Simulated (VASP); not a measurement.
# Lattice of FeSi2 (Linzhiite) across functionals and dispersion corrections, part 2 of 3

Aim: relax FeSi2 (Linzhiite) at several levels and hold each cell against experiment. LASPH is on for some levels and off for others; the table marks which. The start is a cell from a database of measured crystal structures.

VASP 6.6.1, plane waves and PAW; the level of theory is named at each step.

Still holding for the runs below: The k-mesh is coarse for a metal.

So far. Step 2 (Relaxation with PBEsol): It ends with a largest force of 0.001 eV/Å and a pressure of -0.08 GPa. The volume lies -1.9 % from that of the database's start, which holds the thermal and zero-point expansion of its experiment. The conventional cell has a = 2.681 and c = 5.105 Å.

### 3. Relaxation with LDA

This step: LDA, spin-polarised from a ferromagnetic start (one magnetic atom a cell); plane waves and PAW (Fe, Si) (VASP 6.6.1).

LDA, the lowest rung, knows the local density alone.

INCAR

```
SYSTEM = FeSi2
PREC = Accurate
ENCUT = 520
EDIFF = 1E-06
NELM = 100
ISMEAR = -1
SIGMA = 0.05
LREAL = .FALSE.
ALGO = Normal
GGA = CA
NBANDS = 15
ISPIN = 2
MAGMOM = 3 0 0
LMAXMIX = 4
LORBIT = 11
LWAVE = .FALSE.
LCHARG = .FALSE.
KPAR = 2
IBRION = 2
NSW = 60
ISIF = 3
EDIFFG = -0.01
```

POSCAR

```
FeSi2
1.0
    2.6960000000      0.0000000000      0.0000000000
    0.0000000000      2.6960000000      0.0000000000
    0.0000000000      0.0000000000      5.1470000000
Fe Si
1 2
Direct
    0.5000000000      0.5000000000      0.0000000000
    0.0000000000      0.0000000000      0.2717000000
    0.0000000000      0.0000000000      0.7283000000
```

KPOINTS

```
Automatic mesh
0
Gamma
8 8 5
0 0 0
```

Potentials, in the order of the species: Fe and Si (PBE family, release 64).

Run with:

```console
mpirun -np 2 vasp_std
```

Log:

```text
[banner, memory and clock lines left out]
running    2 mpi-ranks, on    1 nodes
 distrk:  each k-point on    1 cores,    2 groups
 distr:  one band on    1 cores,    1 groups

 POSCAR found type information on POSCAR FeSi
 POSCAR found :  2 types and       3 ions
 [... a notice as in an earlier step ...]

 LDA part: xc-table for (Slater(with rela. corr.)+CA(PZ))
 , standard interpolation
 POSCAR, INCAR and KPOINTS ok, starting setup
 FFT: planning ... GRIDC
 FFT: planning ... GRID_SOFT
 FFT: planning ... GRID
 WAVECAR not read
 entering main loop
       N       E                     dE             d eps       ncg     rms          rms(c)
DAV:   1     0.535883339431E+02    0.53588E+02   -0.67983E+03  2708   0.104E+03
DAV:   2    -0.204485465804E+02   -0.74037E+02   -0.65537E+02  2805   0.198E+02
DAV:   3    -0.236020772875E+02   -0.31535E+01   -0.30397E+01  3705   0.448E+01
DAV:   4    -0.236642072041E+02   -0.62130E-01   -0.62012E-01  3088   0.606E+00
DAV:   5    -0.236658461984E+02   -0.16390E-02   -0.16388E-02  3727   0.104E+00    0.192E+01
DAV:   6    -0.272557288555E+02   -0.35899E+01   -0.19985E+01  3455   0.953E+01    0.197E+01
DAV:   7    -0.228353523375E+02    0.44204E+01   -0.14951E+01  3615   0.857E+01    0.555E+00
DAV:   8    -0.227591290188E+02    0.76223E-01   -0.64330E-01  3564   0.951E+00    0.218E+00
DAV:   9    -0.227319315776E+02    0.27197E-01   -0.46671E-02  4005   0.353E+00    0.110E+00
DAV:  10    -0.227273940201E+02    0.45376E-02   -0.42075E-03  4056   0.112E+00    0.467E-01
DAV:  11    -0.227264811384E+02    0.91288E-03   -0.74585E-04  3426   0.307E-01    0.120E-01
DAV:  12    -0.227264813645E+02   -0.22604E-06   -0.93548E-05  3998   0.949E-02    0.664E-02
DAV:  13    -0.227264842957E+02   -0.29312E-05   -0.55426E-06  3456   0.353E-02    0.285E-02
DAV:  14    -0.227264879136E+02   -0.36179E-05   -0.50212E-06  3379   0.447E-02    0.825E-03
DAV:  15    -0.227264879568E+02   -0.43245E-07   -0.80408E-07  1694   0.971E-03
   1 F= -.22726488E+02 E0= -.22721480E+02  d E =-.227265E+02  mag=     0.0001
 curvature:   0.00 expect dE= 0.000E+00 dE for cont linesearch  0.000E+00
 trial: gam= 0.00000 g(F)=  0.454E-02 g(S)=  0.125E+00 ort = 0.000E+00 (trialstep = 0.100E+01)
 search vector abs. value=  0.129E+00
 bond charge predicted
       N       E                     dE             d eps       ncg     rms          rms(c)
DAV:   1    -0.235404516515E+02   -0.81396E+00   -0.94660E+00  2924   0.569E+01    0.969E+00
DAV:   2    -0.254274524659E+02   -0.18870E+01   -0.79412E+00  3456   0.760E+01    0.144E+01
DAV:   3    -0.227305914797E+02    0.26969E+01   -0.67702E+00  3584   0.632E+01    0.216E+00
DAV:   4    -0.227134713287E+02    0.17120E-01   -0.30744E-01  3124   0.435E+00    0.113E+00
DAV:   5    -0.227006512170E+02    0.12820E-01   -0.21267E-02  3661   0.298E+00    0.455E-01
DAV:   6    -0.226997752305E+02    0.87599E-03   -0.14517E-03  3029   0.277E-01    0.170E-01
DAV:   7    -0.226996255461E+02    0.14968E-03   -0.17879E-04  3666   0.195E-01    0.631E-02
DAV:   8    -0.226996119579E+02    0.13588E-04   -0.93448E-05  3722   0.141E-01    0.186E-02
DAV:   9    -0.226996130334E+02   -0.10756E-05   -0.90118E-06  3169   0.226E-02    0.164E-02
DAV:  10    -0.226996117489E+02    0.12845E-05   -0.85864E-07  1758   0.177E-02    0.804E-03
DAV:  11    -0.226996113799E+02    0.36896E-06   -0.11972E-06  2220   0.117E-02
   2 F= -.22699611E+02 E0= -.22695350E+02  d E =0.268766E-01  mag=     0.0000
[...]
3 F= -.22754717E+02 E0= -.22750026E+02  d E =-.282293E-01  mag=     0.0000
[...]
4 F= -.22754720E+02 E0= -.22750035E+02  d E =-.282322E-01  mag=     0.0000
[...]
5 F= -.22754772E+02 E0= -.22750088E+02  d E =-.516526E-04  mag=     0.0000
[...]
6 F= -.22754789E+02 E0= -.22750106E+02  d E =-.688836E-04  mag=    -0.0000
[...]
7 F= -.22754784E+02 E0= -.22750085E+02  d E =0.528461E-05  mag=    -0.0000
 trial-energy change:    0.000005  1 .order    0.000002   -0.000019    0.000024
 step:   0.3717(harm=  0.3717)  dis= 0.00012  next Energy=   -22.754793 (dE=-0.438E-05)
 bond charge predicted
       N       E                     dE             d eps       ncg     rms          rms(c)
DAV:   1    -0.227548157857E+02   -0.31811E-04   -0.27714E-04  3099   0.293E-01    0.493E-02
DAV:   2    -0.227548813755E+02   -0.65590E-04   -0.26977E-04  3585   0.447E-01    0.806E-02
DAV:   3    -0.227547917512E+02    0.89624E-04   -0.13068E-04  3483   0.319E-01    0.902E-03
DAV:   4    -0.227547912004E+02    0.55080E-06   -0.49059E-06  2770   0.172E-02
   8 F= -.22754791E+02 E0= -.22750101E+02  d E =-.215643E-05  mag=     0.0000
 curvature:  -0.19 expect dE=-0.428E-05 dE for cont linesearch -0.220E-05
 trial: gam= 0.00000 g(F)=  0.525E-13 g(S)=  0.227E-04 ort =-0.167E-04 (trialstep = 0.735E+00)
 search vector abs. value=  0.227E-04
 reached required accuracy - stopping structural energy minimisation
```

It took 1.9 min on 2 MPI ranks of Intel Xeon Platinum 8488C (Sapphire Rapids), shared host; peak memory 0.33 GiB; 3.8 min of CPU time.

OUTCAR, selected parts (step 3):

```text
The static configuration has the point symmetry D_4h.

 Found     45 irreducible k-points:

   NELECT =      16.0000    total number of electrons

 E-fermi :  10.0373

 spin component 1
 k-point     1 :       0.0000    0.0000    0.0000
  band No.  band energies     occupation
    ...
      4       6.3489      1.00000
      5       8.3627      1.00000
      6       8.4951      1.00000
      7       8.4951      1.00000
      8       9.4163      1.00000
      9      14.6305      0.00000
     10      14.6305      0.00000
     11      16.7329      0.00000
     12      17.3129      0.00000
     13      18.2232      0.00000
    ...

 k-point     2 :       0.1250    0.0000    0.0000
  band No.  band energies     occupation
    ...
      4       6.3233      1.00000
      5       8.2220      1.00000
      6       8.3267      1.00000
      7       8.5548      1.00000
      8       9.1383      1.00000
      9      12.3197      0.00000
     10      15.0687      0.00000
     11      16.3382      0.00000
     12      17.1276      0.00000
     13      17.8275      0.00000
    ...

 k-point     3 :       0.2500    0.0000    0.0000
  band No.  band energies     occupation
    ...
      4       5.6845      1.00000
      5       7.5392      1.00000
      6       7.9639      1.00000
      7       8.5728      1.00000
      8       8.7029      1.00000
      9      10.3722      0.00123
     10      13.9290      0.00000
     11      15.6334      0.00000
     12      16.1724      0.00000
     13      18.0923      0.00000
    ...

 k-point     4 :       0.3750    0.0000    0.0000
  band No.  band energies     occupation
    ...
      4       4.4865      1.00000
      5       6.7083      1.00000
      6       7.4278      1.00000
      7       8.1015      1.00000
      8       8.8571      1.00000
      9      10.1028      0.21268
     10      12.2123      0.00000
     11      13.2696      0.00000
     12      17.6334      0.00000
     13      18.1178      0.00000
    ...

  Total       -0.0236719     -0.0236719     -0.0170322      0.0000000      0.0000000     -0.0000000
  in kB       -1.0482323     -1.0482323     -0.7542171      0.0000000      0.0000000     -0.0000000
  external PRESSURE =      -0.9502272 kB  Pullay stress =       0.0000000 kB

  energy-cutoff  :      520.00
  volume of cell :       36.18
      direct lattice vectors                 reciprocal lattice vectors
     2.669593255  0.000000000 -0.000000000     0.374588900 -0.000000000  0.000000000
     0.000000000  2.669593255 -0.000000000     0.000000000  0.374588900  0.000000000
    -0.000000000  0.000000000  5.076858828     0.000000000  0.000000000  0.196972190

 POSITION                                       TOTAL-FORCE (eV/Angst)
 -----------------------------------------------------------------------------------
      1.33480      1.33480     -0.00000         0.000000      0.000000      0.000000
     -0.00000      0.00000      1.37652         0.000000     -0.000000     -0.000001
     -0.00000      0.00000      3.70034        -0.000000     -0.000000      0.000001
 -----------------------------------------------------------------------------------
    total drift:                               -0.000000      0.000000     -0.000000

  FREE ENERGIE OF THE ION-ELECTRON SYSTEM (eV)
  ---------------------------------------------------
  free  energy   TOTEN  =       -22.7547912004 eV

  energy  without entropy=      -22.7454102181  energy(sigma->0) =      -22.75010071

 total charge
# of ion       s       p       d       tot
------------------------------------------
    1        0.475   0.717   6.762   7.954
    2        0.734   0.909   0.000   1.644
    3        0.734   0.909   0.000   1.644
--------------------------------------------------
tot          1.944   2.536   6.762  11.242

 magnetization (x)
# of ion       s       p       d       tot
------------------------------------------
    1        0.000   0.000   0.000   0.000
    2       -0.000  -0.000   0.000  -0.000
    3       -0.000  -0.000   0.000  -0.000
--------------------------------------------------
tot         -0.000  -0.000   0.000   0.000

[... 8 parts as in an earlier step ...]

[... 4 further parts left out ...]
```

CONTCAR:

```
FeSi2
   1.00000000000000
     2.6695932545654681    0.0000000000000000   -0.0000000000000000
     0.0000000000000000    2.6695932545654681   -0.0000000000000000
    -0.0000000000000000    0.0000000000000000    5.0768588277533659
  Fe              Si
     1     2
Direct
     0.5000000000000000    0.5000000000000000    0.0000000000000000
     0.0000000000000000    0.0000000000000000    0.2711356440524390
     0.0000000000000000    0.0000000000000000    0.7288643559475612
```

The PAW data sets were made with PBE, though LDA sets exist; this is a small mismatch.

Relaxation path:

| step | energy less that of the first step (eV) | largest force (eV/Å) | pressure (GPa) | volume (Å³) |
| --- | --- | --- | --- | --- |
| 1 | 0.0000 | 0.2169 | -6.82 | 37.41 |
| 2 | 0.0269 | 0.4706 | 10.85 | 34.61 |
| 3 | -0.0282 | 0.0426 | -0.15 | 36.21 |
| 4 | -0.0282 | 0.0481 | 0.01 | 36.18 |
| 5 | -0.0283 | 0.0189 | 0.08 | 36.16 |
| 6 | -0.0283 | 0.0043 | 0.08 | 36.17 |
| 7 | -0.0283 | 0.0058 | -0.13 | 36.20 |
| 8 | -0.0283 | 0.0000 | -0.10 | 36.18 |

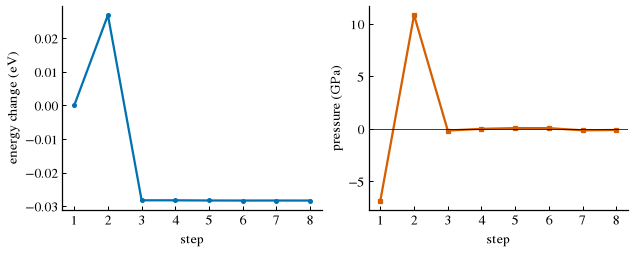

Energy and pressure along the relaxation.

| conventional cell, symmetrised | before | after | change |
| --- | --- | --- | --- |
| a (Å) | 2.696 | 2.670 | -1.0 % |
| b (Å) | 2.696 | 2.670 | -1.0 % |
| c (Å) | 5.147 | 5.077 | -1.4 % |
| volume (Å³/atom) | 12.47 | 12.06 | -3.3 % |

Final coordinates:

```cif
data_structure
_symmetry_space_group_name_H-M 'P 1'
_symmetry_Int_Tables_number 1
_cell_length_a 2.6696
_cell_length_b 2.6696
_cell_length_c 5.0769
_cell_angle_alpha 90.000
_cell_angle_beta 90.000
_cell_angle_gamma 90.000
_cell_volume 36.18
loop_
_atom_site_label
_atom_site_type_symbol
_atom_site_fract_x
_atom_site_fract_y
_atom_site_fract_z
_atom_site_occupancy
Fe1 Fe 0.50000 0.50000 0.00000 1
Si2 Si 0.00000 0.00000 0.27114 1
Si3 Si 0.00000 0.00000 0.72886 1
```

This step gave:

```yaml
free_energy_toten: -22.75 eV
energy_at_zero_smearing: -22.75 eV
fermi_energy: 10.04 eV
pressure: -0.09502 GPa
scf_cycles_over_all_ionic_steps: 58
```

It ends at 12.06 Å³/atom, -3.3 % from the start, with -0.10 GPa left. The conventional cell has a = 2.670 and c = 5.077 Å.

### 4. Relaxation with PBE

This step: PBE, spin-polarised from a ferromagnetic start (one magnetic atom a cell); plane waves and PAW (Fe, Si) (VASP 6.6.1).

PBE, the usual starting point, adds the gradient of the density.

INCAR, as its differences from that of step 3:

```diff
@@ -9,3 +9,3 @@
 ALGO = Normal
-GGA = CA
+GGA = PE
 NBANDS = 15
```

POSCAR is that of step 3.

KPOINTS is that of step 3.

Run with:

```console
mpirun -np 2 vasp_std
```

Log:

```text
[banner, memory and clock lines left out]
running    2 mpi-ranks, on    1 nodes
[...]
LDA part: xc-table for (Slater+PW92), standard interpolation
 POSCAR, INCAR and KPOINTS ok, starting setup
[...]
entering main loop
       N       E                     dE             d eps       ncg     rms          rms(c)
DAV:   1     0.556495491344E+02    0.55650E+02   -0.67968E+03  2708   0.104E+03
DAV:   2    -0.179680562505E+02   -0.73618E+02   -0.65169E+02  2819   0.198E+02
DAV:   3    -0.210396353340E+02   -0.30716E+01   -0.29710E+01  3670   0.442E+01
DAV:   4    -0.210993069114E+02   -0.59672E-01   -0.59552E-01  3095   0.593E+00
[...]
DAV:  16    -0.202472170174E+02   -0.64756E-05   -0.62230E-06  4013   0.509E-02    0.989E-03
DAV:  17    -0.202472210437E+02   -0.40263E-05   -0.97944E-06  4062   0.635E-02    0.333E-03
DAV:  18    -0.202472216806E+02   -0.63692E-06   -0.16164E-06  2239   0.191E-02
   1 F= -.20247222E+02 E0= -.20241982E+02  d E =-.202472E+02  mag=     0.0001
[... from here on, the cycles between the ionic steps are left out ...]
   2 F= -.20247789E+02 E0= -.20242657E+02  d E =-.567613E-03  mag=     0.0000
   3 F= -.20248924E+02 E0= -.20243752E+02  d E =-.170195E-02  mag=     0.0000
   4 F= -.20248922E+02 E0= -.20243751E+02  d E =-.170078E-02  mag=     0.0000
   5 F= -.20249052E+02 E0= -.20243970E+02  d E =-.129205E-03  mag=     0.0000
   6 F= -.20249064E+02 E0= -.20243962E+02  d E =-.141926E-03  mag=    -0.0000
   7 F= -.20249080E+02 E0= -.20243988E+02  d E =-.157026E-04  mag=    -0.0000
 trial-energy change:   -0.000016  1 .order   -0.000013   -0.000030    0.000004
 step:   0.7618(harm=  0.7618)  dis= 0.00050  next Energy=   -20.249077 (dE=-0.131E-04)
 reached required accuracy - stopping structural energy minimisation
```

Wall time 1.7 min (2 MPI ranks); peak memory 0.36 GiB; 3.4 min of CPU time.

OUTCAR, selected parts (step 4):

```text
  Total       -0.0045895     -0.0045895     -0.0054301      0.0000000      0.0000000      0.0000000
  in kB       -0.1955333     -0.1955333     -0.2313461      0.0000000      0.0000000      0.0000000
  external PRESSURE =      -0.2074709 kB  Pullay stress =       0.0000000 kB

 POSITION                                       TOTAL-FORCE (eV/Angst)
 -----------------------------------------------------------------------------------
      1.35331      1.35331      5.13337        -0.000000     -0.000000      0.000000
     -0.00000      0.00000      1.39655        -0.000000     -0.000000      0.000583
     -0.00000      2.70662      3.73681         0.000000      0.000000     -0.000583
 -----------------------------------------------------------------------------------
    total drift:                               -0.000000      0.000000      0.000000

  FREE ENERGIE OF THE ION-ELECTRON SYSTEM (eV)
  ---------------------------------------------------
  free  energy   TOTEN  =       -20.2490800871 eV

  energy  without entropy=      -20.2388962850  energy(sigma->0) =      -20.24398819

 magnetization (x)
# of ion       s       p       d       tot
------------------------------------------
    1       -0.000  -0.000  -0.000  -0.000
    2        0.000   0.000   0.000   0.000
    3        0.000   0.000   0.000   0.000
--------------------------------------------------
tot          0.000   0.000  -0.000  -0.000

[... 2 parts as in an earlier step ...]

[... 2 further parts left out ...]
[key lines of the parts left out:]
E-fermi :   9.7904
```

The steps of the relaxation:

| step | energy less that of the first step (eV) | largest force (eV/Å) | pressure (GPa) | volume (Å³) |
| --- | --- | --- | --- | --- |
| 1 | 0.0000 | 0.1177 | 0.92 | 37.41 |
| 2 | -0.0006 | 0.1471 | -1.04 | 37.80 |
| 3 | -0.0017 | 0.0264 | -0.28 | 37.62 |
| 4 | -0.0017 | 0.0236 | -0.17 | 37.62 |
| 5 | -0.0018 | 0.0089 | 0.19 | 37.57 |
| 6 | -0.0018 | 0.0121 | 0.09 | 37.58 |
| 7 | -0.0019 | 0.0006 | -0.02 | 37.61 |

| conventional cell, symmetrised | before | after | change |
| --- | --- | --- | --- |
| a (Å) | 2.696 | 2.707 | +0.4 % |
| b (Å) | 2.696 | 2.707 | +0.4 % |
| c (Å) | 5.147 | 5.133 | -0.3 % |
| volume (Å³/atom) | 12.47 | 12.54 | +0.5 % |

The relaxed structure:

```
Fe Si
1.0
     2.70662    0.00000    0.00000
     0.00000    2.70662    0.00000
     0.00000    0.00000    5.13337
Fe Si
1 2
Direct
  0.50000 0.50000 0.00000
  0.00000 0.00000 0.27205
  0.00000 0.00000 0.72795
```

It ends at 12.54 Å³/atom, +0.5 % from the start, with -0.02 GPa left. The conventional cell has a = 2.707 and c = 5.133 Å.

[end of part 2 of 3]

[Lines on the potential files, build, host, timing and source positions are cut from VASP's logs without a mark.]

[Logs are printed without paths, hosts, clocks, repeated set-up lines and the standing remarks that a program may print on its own settings, such as how far it seeks lower states.]

[Hosts, paths, dates, database ids (printed as entryN), source tags and the programs' standing remarks are cut or masked in the printed files.]

[A measured line is paired with the nearest computed mode of its activity, which favours agreement.]

[In band tables of VASP the shares of atoms and orbitals are scaled to a sum of 1 inside the atoms' spheres.]
